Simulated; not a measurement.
# The substitutional impurity Tl_Al in Al2O3 (R-3c) at charge 0

Aim: the structure, spin and electronic states of Tl_Al in Al2O3 (R-3c) with charge 0. The model is a cell of 80 host atoms with 1 Al taken out and 1 Tl put in.

Calculated with an electronic-structure code; plane-wave PAW DFT, PBEsol; relaxation and single points of a defect supercell.

## Step 1: Set-up

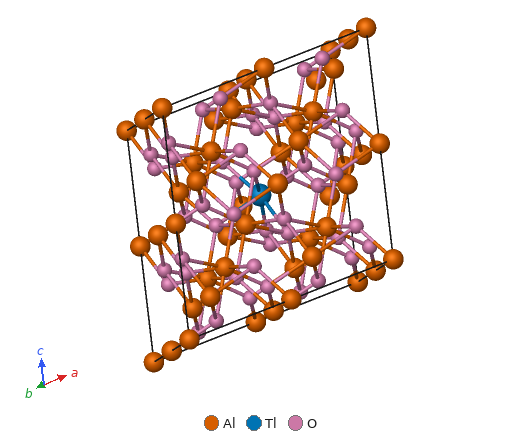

The starting structure, seen slightly off an axis (aluminium orange, thallium blue, oxygen pink). Bonds to atoms that aren't drawn are left out. Some periodic images of atoms are drawn too.

The cell holds 80 atoms: 31 Al, 1 Tl and 48 O. Cell: a = 10.278 Å, b = 10.278 Å, c = 10.278 Å, α = 55.3°, β = 55.3°, γ = 55.3°. It derives from Al2O3 (space group R-3c). Nearest the centre at fractional (0.426, 0.426, 0.426): Tl2 at 0.00 Å, O49 at 1.86 Å, O20 at 1.86 Å, O26 at 1.86 Å, O47 at 1.97 Å, O25 at 1.97 Å, O18 at 1.97 Å, Al1 at 2.66 Å.

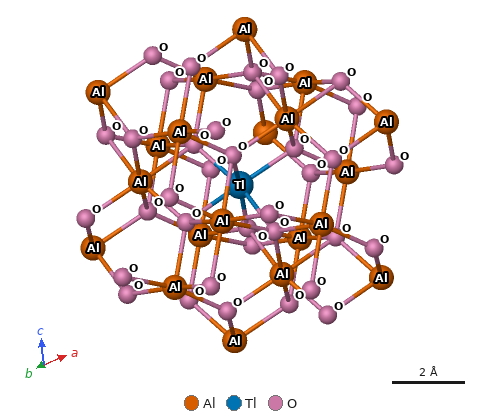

The atoms within 5 Å of the centre.

Structure file:

```xyz
80
Lattice="4.7733 2.7559 8.6752 -4.7733 2.7559 8.6752 0.0000 -5.5117 8.6752" Properties=species:S:1:pos:R:3 pbc="T T T"
Al    0.0000    0.0000    8.4317
Tl    0.0000    0.0000   11.0876
Al    0.0000    0.0000    1.9253
Al    0.0000    0.0000    4.5811
O     0.9268   -1.3779    5.4220
O     1.6567    0.1137    7.5908
O    -1.6567   -0.1137    5.4220
O     0.7299    1.4916    5.4220
O    -0.7299   -1.4916    7.5908
O    -0.9268    1.3779    7.5908
Al    0.0000   -2.7559   12.7694
Al    0.0000   -2.7559   15.4252
Al    0.0000   -2.7559    6.2629
Al    0.0000   -2.7559    8.9188
O     0.9268   -4.1338    9.7597
O     1.6567   -2.6422   11.9285
O    -1.6567   -2.8696    9.7597
O     0.7299   -1.2642    9.7597
O    -0.7299   -4.2475   11.9285
O    -0.9268   -1.3779   11.9285
Al   -2.3867    1.3779   12.7694
Al   -2.3867    1.3779   15.4252
Al   -2.3867    1.3779    6.2629
Al   -2.3867    1.3779    8.9188
O    -1.4598    0.0000    9.7597
O    -0.7299    1.4916   11.9285
O    -4.0434    1.2642    9.7597
O    -1.6567    2.8696    9.7597
O    -3.1166   -0.1137   11.9285
O    -3.3135    2.7559   11.9285
Al   -2.3867   -1.3779   17.1070
Al   -2.3867   -1.3779   19.7628
Al   -2.3867   -1.3779   10.6005
Al   -2.3867   -1.3779   13.2564
O    -1.4598   -2.7559   14.0973
O    -0.7299   -1.2642   16.2661
O    -4.0434   -1.4916   14.0973
O    -1.6567    0.1137   14.0973
O    -3.1166   -2.8696   16.2661
O    -3.3135    0.0000   16.2661
Al    2.3867    1.3779   12.7694
Al    2.3867    1.3779   15.4252
Al    2.3867    1.3779    6.2629
Al    2.3867    1.3779    8.9188
O     3.3135    0.0000    9.7597
O     4.0434    1.4916   11.9285
O     0.7299    1.2642    9.7597
O     3.1166    2.8696    9.7597
O     1.6567   -0.1137   11.9285
O     1.4598    2.7559   11.9285
Al    2.3867   -1.3779   17.1070
Al    2.3867   -1.3779   19.7628
Al    2.3867   -1.3779   10.6005
Al    2.3867   -1.3779   13.2564
O     3.3135   -2.7559   14.0973
O     4.0434   -1.2642   16.2661
O     0.7299   -1.4916   14.0973
O     3.1166    0.1137   14.0973
O     1.6567   -2.8696   16.2661
O     1.4598    0.0000   16.2661
Al    0.0000    2.7559   17.1070
Al    0.0000    2.7559   19.7628
Al    0.0000    2.7559   10.6005
Al    0.0000    2.7559   13.2564
O     0.9268    1.3779   14.0973
O     1.6567    2.8696   16.2661
O    -1.6567    2.6422   14.0973
O     0.7299    4.2475   14.0973
O    -0.7299    1.2642   16.2661
O    -0.9268    4.1338   16.2661
Al    0.0000    0.0000   21.4446
Al    0.0000    0.0000   24.1004
Al    0.0000    0.0000   14.9382
Al    0.0000    0.0000   17.5940
O     0.9268   -1.3779   18.4349
O     1.6567    0.1137   20.6037
O    -1.6567   -0.1137   18.4349
O     0.7299    1.4916   18.4349
O    -0.7299   -1.4916   20.6037
O    -0.9268    1.3779   20.6037
```

The host's dielectric constants go in as inputs: (3.29, 3.29, 3.26) for the electrons alone, (9.66, 9.66, 11.75) with the ions, from a response run on this crystal (DFPT, PBEsol) at that run's own cell.

The cell's shortest repeat is 9.5 Å.

## Step 2: Geometry, PBEsol

Each atom starts 0.05 Å or so off its site in a random direction: a symmetric start keeps its symmetry, and would miss off-centre moves and Jahn–Teller distortions. Forces are taken at one point at (¼, ¼, ¼).

Input file q0.relax/input.yaml:

```yaml
crystal:
  lattice:
    - [2.38665266, 1.37793456, 4.33762254]
    - [-2.38665266, 1.37793456, 4.33762254]
    - [0.0, -2.75586912, 4.33762254]
  atoms:
    - { symbol: Al, position: [0.6479532, 0.6479532, 0.6479532] }
    - { symbol: Al, position: [0.8520468, 0.8520468, 0.8520468] }
    - { symbol: Al, position: [0.1479532, 0.1479532, 0.1479532] }
    - { symbol: Al, position: [0.3520468, 0.3520468, 0.3520468] }
    - { symbol: O, position: [0.44416831, 0.05583169, 0.75] }
    - { symbol: O, position: [0.94416831, 0.25, 0.55583169] }
    - { symbol: O, position: [0.05583169, 0.75, 0.44416831] }
    - { symbol: O, position: [0.75, 0.44416831, 0.05583169] }
    - { symbol: O, position: [0.25, 0.55583169, 0.94416831] }
    - { symbol: O, position: [0.55583169, 0.94416831, 0.25] }
  supercell: [2, 2, 2]
  defects: [{ substitution: { at: 1, symbol: Tl } }]
basis:
  ecutwfc: 420
  xc_grid: 2
hamiltonian:
  xc: pbesol
  pseudopotentials: { kind: paw, paw: { folder: soft_1 }, xc_functional: pbe }
kpoints:
  mp_grid: { grid: [1, 1, 1], shift: [0.25, 0.25, 0.25] }
scf:
  occupations: { method: fixed }
  max_iter: 100
output:
  forces: true
  charged_corrections: { epsilon: [3.29, 3.29, 3.26], static_epsilon: [9.66, 9.66, 11.75] }
relax:
  f_tol: 0.02
  max_steps: 80
  random_displacement: { amplitude: 0.05, seed: 5011 }
checkpoint:
  write: "../q0.relax.run"
  compress: false
  write_wavefunctions: true
  write_every: 100000
```

Started as:

```sh
$ dft run input.yaml --threads 4 --pin off --max-ram 7536MiB --backend cpu --events-out ev --progress --plain --runs-dir out
```

Numbers of over 12 decimals in the logs are rounded to 6 here.

What it wrote:

```text
[... repeated set-up lines and file paths are left out, and long positions are rounded to six places ...]
Engine: dft, aarch64-unknown-linux-gnu
Pseudopotentials: kind: paw
Pseudopotential: Al, paw, valence charge 3, recommended cutoff 420 eV (normal), soft_1/Al.paw
Pseudopotential: Tl, paw, valence charge 13, recommended cutoff 420 eV (normal), soft_1/Tl.paw
Pseudopotential: O, paw, valence charge 6, recommended cutoff 420 eV (normal), soft_1/O.paw
Functional definition: PBEsol
  exchange = pbesol_x
  correlation = pbesol_c
Crystal: 80 atoms, lattice volume = 684.717 Å³
Basis set: ecut = 420 eV, 13355 PW (Γ), exchange–correlation on 144×144×144 points (8 copies of the dense FFT grid, shifted against one another)
Bands: 277, of which v1, the nominal top of the filled ones, is band 197 counted from 1 (196 counted from 0)
Symmetry: 1 space group operations
k-points: 1
Non-local potential: Al, projectors of the file, l = 0: 2, l = 1: 2, l = 2: 1
Non-local potential: Tl, projectors of the file, l = 0: 2, l = 1: 2, l = 2: 2, l = 3: 1
Non-local potential: O, projectors of the file, l = 0: 2, l = 1: 2, l = 2: 1
PAW form: soft (Blöchl's): semilocal exchange-correlation on the pseudo side does not see the compensation charge
PAW frozen core: Al, regenerated for the run's functional, and the local potential with it (the file was generated under x = pbe(κ = 0.804, μ = 0.219515), c = pbe(β = 0.066725))
PAW frozen core: Tl, regenerated for the run's functional, and the local potential with it (the file was generated under x = pbe(κ = 0.804, μ = 0.219515), c = pbe(β = 0.066725))
PAW frozen core: O, regenerated for the run's functional, and the local potential with it (the file was generated under x = pbe(κ = 0.804, μ = 0.219515), c = pbe(β = 0.066725))
PAW one-centre angular grid: Al, 110 points (default); XC on 64 Gauss nodes
PAW one-centre angular grid: Tl, 590 points (default); XC on 64 Gauss nodes
PAW one-centre angular grid: O, 110 points (default); XC on 64 Gauss nodes
Initial density: superposition of atomic densities (chi_scale 0.1, normalization cell, long waves kept (reshape's long-wave potential 0.50 eV rms))
Initial wavefunctions: pseudopotential atomic-orbital guess
Functional: x = pbesol(κ = 0.804, μ = 0.123457), c = pbesol(β = 0.046)
SCF iter   1: F=—  HF=-54616.631910 eV  |F-HF|=—  |Δ(HF+E_count)|=         —  Δρ=1.18e-1  dr2=9.48e1  ethr=3.10e-3  ⟨swp⟩=5.0  Hψ=901  notcnv=0  defer=77
preconditioner: auto → Resta (q_TF=auto, 2.488 Å⁻¹)  ε∞=3.3  [insulator: Δε(μ)=5.943 eV  Ē_g=18.462 eV  n_scr=174 (ndim 8)  ℏωp=28.2 eV  f_vac=0.000  ε∞_Penn≈3.3]
SCF iter   2: F=—  HF=-54590.688610 eV  |F-HF|=—  |Δ(HF+E_count)|=    2.59e1  Δρ=4.17e-2  dr2=7.78e0  ethr=3.10e-3  ⟨swp⟩=3.0  Hψ=488  notcnv=0  defer=78
SCF iter   3: F=—  HF=-54588.756274 eV  |F-HF|=—  |Δ(HF+E_count)|=    1.93e0  Δρ=1.96e-2  dr2=1.77e0  ethr=1.98e-3  ⟨swp⟩=3.0  Hψ=354  notcnv=0  defer=78
SCF iter   4: F=—  HF=-54588.392036 eV  |F-HF|=—  |Δ(HF+E_count)|=   3.64e-1  Δρ=2.42e-3  dr2=2.50e-2  ethr=4.50e-4  ⟨swp⟩=3.0  Hψ=438  notcnv=0  defer=78
SCF iter   5: F=—  HF=-54588.398161 eV  |F-HF|=—  |Δ(HF+E_count)|=   6.13e-3  Δρ=1.04e-3  dr2=4.94e-3  ethr=6.34e-6  ⟨swp⟩=3.0  Hψ=402  notcnv=0  defer=78
SCF iter   6: F=—  HF=-54588.398880 eV  |F-HF|=—  |Δ(HF+E_count)|=   7.19e-4  Δρ=3.56e-4  dr2=6.54e-4  ethr=1.25e-6  ⟨swp⟩=2.0  Hψ=476  notcnv=0  defer=78
SCF iter   7: F=—  HF=-54588.399046 eV  |F-HF|=—  |Δ(HF+E_count)|=   1.66e-4  Δρ=7.63e-5  dr2=4.18e-5  ethr=1.66e-7  ⟨swp⟩=2.0  Hψ=396  notcnv=0  defer=78
SCF iter   8: F=—  HF=-54588.399072 eV  |F-HF|=—  |Δ(HF+E_count)|=   2.59e-5  Δρ=5.73e-5  dr2=1.59e-5  ethr=2.54e-9  ⟨swp⟩=4.0  Hψ=819  notcnv=0
SCF iter   9: F=-54588.399069 eV  HF=-54588.399069 eV  |F-HF|=3.15e-8  |Δ(HF+E_count)|=   2.96e-6  Δρ=7.07e-6  dr2=2.41e-7  ethr=2.54e-9  ⟨swp⟩=4.0  Hψ=750  notcnv=0
SCF 1 converged in 9 iterations: F = -54588.399069 eV  dr2 = 2.41e-7
  greatest PAW one-centre occupation: 0.987 electrons in one spin orbital (limit 2), on the Tl atom at site 1 (counted from 0), in its partial waves of l = 2
relax step   1: F+E_penalty+E_count = -54588.39906935 eV  Δ(F+E_penalty+E_count) = +0.000e0 eV  max|allowed force component| = 8.823e0 eV/Å  Δτ_max = 0.0000 Å  (9 SCF iters, dr2 threshold 1.00e-5 eV, accepted)
[... the SCF cycles and remarks between the steps are left out from here to the last step ...]
relax step   2: F+E_penalty+E_count = -54594.22268019 eV  Δ(F+E_penalty+E_count) = -5.824e0 eV  max|allowed force component| = 2.135e0 eV/Å  Δτ_max = 0.1963 Å  (6 SCF iters, dr2 threshold 1.00e-4 eV, accepted)
relax step   3: F+E_penalty+E_count = -54595.62471012 eV  Δ(F+E_penalty+E_count) = -1.402e0 eV  max|allowed force component| = 5.638e-1 eV/Å  Δτ_max = 0.2000 Å  (6 SCF iters, dr2 threshold 1.00e-4 eV, accepted)
relax step   4: F+E_penalty+E_count = -54595.83458927 eV  Δ(F+E_penalty+E_count) = -2.099e-1 eV  max|allowed force component| = 1.161e-1 eV/Å  Δτ_max = 0.0359 Å  (6 SCF iters, dr2 threshold 1.99e-5 eV, accepted)
relax step   5: F+E_penalty+E_count = -54595.83975887 eV  Δ(F+E_penalty+E_count) = -5.170e-3 eV  max|allowed force component| = 9.483e-3 eV/Å  Δτ_max = 0.0092 Å  (5 SCF iters, dr2 threshold 8.42e-7 eV, accepted)
iter 1 solved again at ethr=1.51e-10 eV; its pass at ethr=3.10e-3 eV (dr2=5.96e-7 eV) is discarded
SCF iter   1: F=—  HF=-54595.839755 eV  |F-HF|=—  |Δ(HF+E_count)|=         —  Δρ=9.91e-6  dr2=5.96e-7  ethr=1.51e-10  ⟨swp⟩=1.0  Hψ=629  notcnv=0  defer=74
SCF iter   2: F=—  HF=-54595.839759 eV  |F-HF|=—  |Δ(HF+E_count)|=   4.06e-6  Δρ=4.64e-6  dr2=1.78e-7  ethr=1.51e-10  ⟨swp⟩=2.0  Hψ=338  notcnv=0  defer=74
SCF iter   3: F=-54595.839759 eV  HF=-54595.839759 eV  |F-HF|=1.94e-8  |Δ(HF+E_count)|=   1.01e-8  Δρ=2.70e-6  dr2=5.04e-8  ethr=2.54e-11  ⟨swp⟩=4.0  Hψ=679  notcnv=0
SCF 6 converged in 3 iterations: F = -54595.839759 eV  dr2 = 5.04e-8
relax step   6: F+E_penalty+E_count = -54595.83975902 eV  Δ(F+E_penalty+E_count) = -1.479e-7 eV  max|allowed force component| = 9.473e-3 eV/Å  Δτ_max = 0.0000 Å  (3 SCF iters, accepted)
NSCF: frozen V_eff on 1 k-points
the band table was solved once a step of the walk had ended and its energy, with any forces and stress, was formed, with the checks that follow a solve (1421 applications of the Hamiltonian). They found nothing against the state; [...]
SCF converged after 3 iterations
Free energy (F): -54595.839759 eV
Harris-Foulkes:  -54595.839759 eV  (|F-HF|=1.94e-8)
Internal energy: -54595.839759 eV  (E = F + TS)
E sigma→0 (E₀):  -54595.839759 eV
Fermi energy:    8.169860 eV
--- Per-component energies (eV) ---
  E_band       = 560.960302
  E_kinetic    = 9356.298175
  E_local      = -16458.909033  (includes V_loc(G=0)·N_el)
  E_nonlocal   = 3143.869396
  E_hartree    = 6253.791690
  E_xc         = -4825.669569
  E_vxc        = -5507.686069  (∫ρ·V_xc dr)
  E_paw        = -31773.895022  (= ΣΔE_a)
  E_vpaw       = -2480.232806  (= ΣTr[D̂ρ^β])
  E_aug_tail   = 0.037978  (compensation charges beyond the density's cutoff)
  E_ewald      = -20293.688837
  E_core_change = 2.325463  (= ΣΔE_core)
  E_smearing   = -0.000000  (= −TS)
  E_closure    = 0.000000  (closes the sum)
  Σ components = -54595.839759   (vs F -54595.839759, Δ=0.00e0)
--- Forces (eV/Å), atoms counted from 1 ---
  atom   1  Al    -0.00060596     0.00019982    -0.00280105
  atom   2  Tl     0.00005876    -0.00076136    -0.00424183
  [... 15 atoms left out ...]
  atom  18  O     -0.00253614     0.00108096     0.00692092
  [... 1 atom left out ...]
  atom  20  O     -0.00280168    -0.00429142     0.00005951
  [... 4 atoms left out ...]
  atom  25  O      0.00236556     0.00006013     0.00677525
  atom  26  O     -0.00107493     0.00375874    -0.00108836
  [... 20 atoms left out ...]
  atom  47  O     -0.00119442    -0.00123609     0.00601546
  [... 1 atom left out ...]
  atom  49  O      0.00382198    -0.00070003    -0.00043157
  [... 3 atoms left out ...]
  atom  53  Al    -0.00213752    -0.00055591    -0.00009251
  [... 9 atoms left out ...]
  atom  63  Al     0.00316654    -0.00189934    -0.00043792
  [... 17 atoms left out ...]
  max |Σ_I F_I| component: 9.66e-6 eV/Å
--- Band table (eV) ---
  k-point 0: bands = ["-11.3082", "-10.7820", "-10.4707", "-10.4302", [... 269 left out ...] "20.8249", "20.9485", "20.9531", "20.9886"]
--- Relaxed structure (6 steps of the walk, 6 accepted, 0 SCFs on fresh bases) ---
  F+E_penalty+E_count = -54595.83975902 eV   max|allowed force component| = 9.473e-3 eV/Å
  atoms:
    - { symbol: Al, position: [0.325320, 0.326253, 0.324913] }
    - { symbol: Tl, position: [0.436884, 0.437855, 0.436474] }
    [... 15 atoms left out ...]
    - { symbol: O, position: [0.378269, 0.206810, 0.529190] }
    [... 1 atom left out ...]
    - { symbol: O, position: [0.247679, 0.473748, 0.657424] }
    [... 4 atoms left out ...]
    - { symbol: O, position: [0.205859, 0.530556, 0.377852] }
    - { symbol: O, position: [0.472809, 0.658793, 0.247262] }
    [... 20 atoms left out ...]
    - { symbol: O, position: [0.529603, 0.379220, 0.205466] }
    [... 1 atom left out ...]
    - { symbol: O, position: [0.657818, 0.248619, 0.472413] }
    [... 3 atoms left out ...]
    - { symbol: Al, position: [0.577554, 0.066422, 0.574467] }
    [... 9 atoms left out ...]
    - { symbol: Al, position: [0.574872, 0.578524, 0.065065] }
    [... 17 atoms left out ...]
```

Elapsed: 54 s, on 4 threads of Arm Neoverse V1, shared host; peak memory 1.4 GiB.

Relaxation path:

```csv
step,energy less that of the first step (eV),largest force component (eV/Å)
1,0.0000,8.8234
2,-5.8236,2.1352
3,-7.2256,0.5638
4,-7.4355,0.1161
5,-7.4407,0.0095
6,-7.4407,0.0095
```

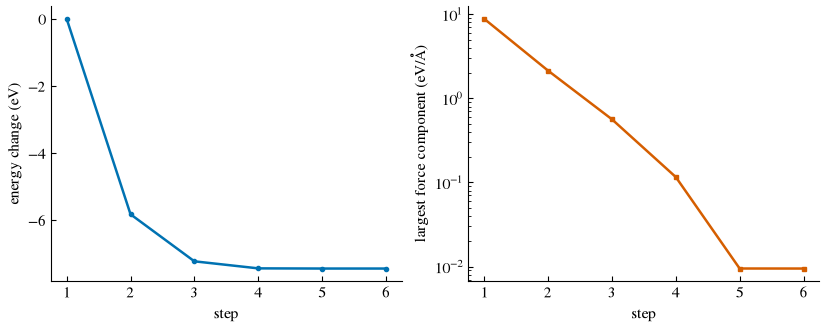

Energy and largest force along the relaxation.

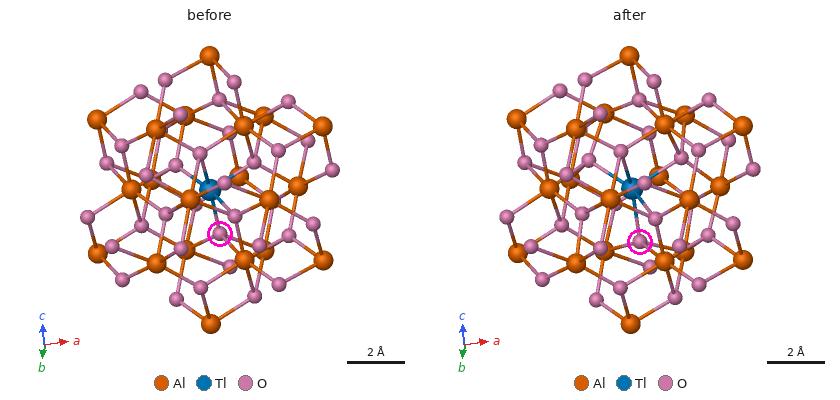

Before and after: the atoms that start within 5 Å of the centre. O26, which moves most, is ringed if it is among them.

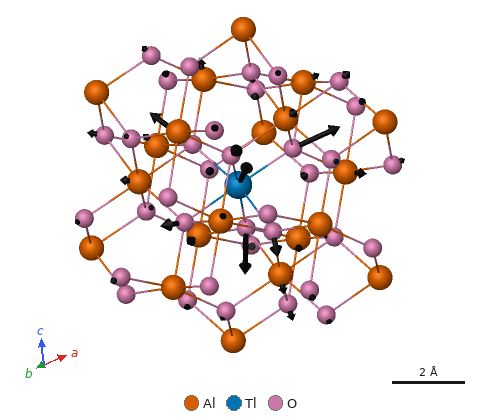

Displacements in the relaxation from the typed sites near the centre, exaggerated, the mean shift taken out; the longest in the cell stands for 0.30 Å.

The atoms that moved most (Å, from the sites as typed, ahead of the random displacement, the mean shift of all atoms taken out):

```csv
atom,dx,dy,dz,length
O26,-0.153,0.259,0.034,0.303
O49,0.301,0.003,0.034,0.303
O20,-0.148,-0.262,0.034,0.303
Tl2,0.000,0.000,0.288,0.288
O18,0.093,-0.045,-0.093,0.139
O25,-0.086,-0.058,-0.093,0.139
O47,-0.008,0.103,-0.093,0.139
Al11,0.014,-0.071,0.035,0.081
```

The largest force component ends at 0.0095 eV/Å, within the tolerance of 0.02 eV/Å. The energy fell by 7.44 eV, counted from the randomly displaced start.

Neighbours of Tl2 at the end:

```csv
atom,distance (Å)
O20,2.047
O26,2.047
O49,2.047
O47,2.304
O25,2.304
O18,2.305
Al1,2.904
Al63,2.928
Al33,2.928
Al53,2.928
```

(Part 1 of 2 ends here.)

[Logs are printed without paths, hosts, clocks, repeated set-up lines and the standing remarks that a program may print on its own settings, such as how far it seeks lower states.]

[Hosts, paths, dates, database ids (printed as entryN), source tags and the programs' standing remarks are cut or masked in the printed files.]

[A defect's name tells the site on which it was built; relaxed atoms can leave that site.]

[For some hosts the program warned that the k-mesh of the response run may be too coarse for force constants and the static dielectric constant; such warnings are not shown here.]
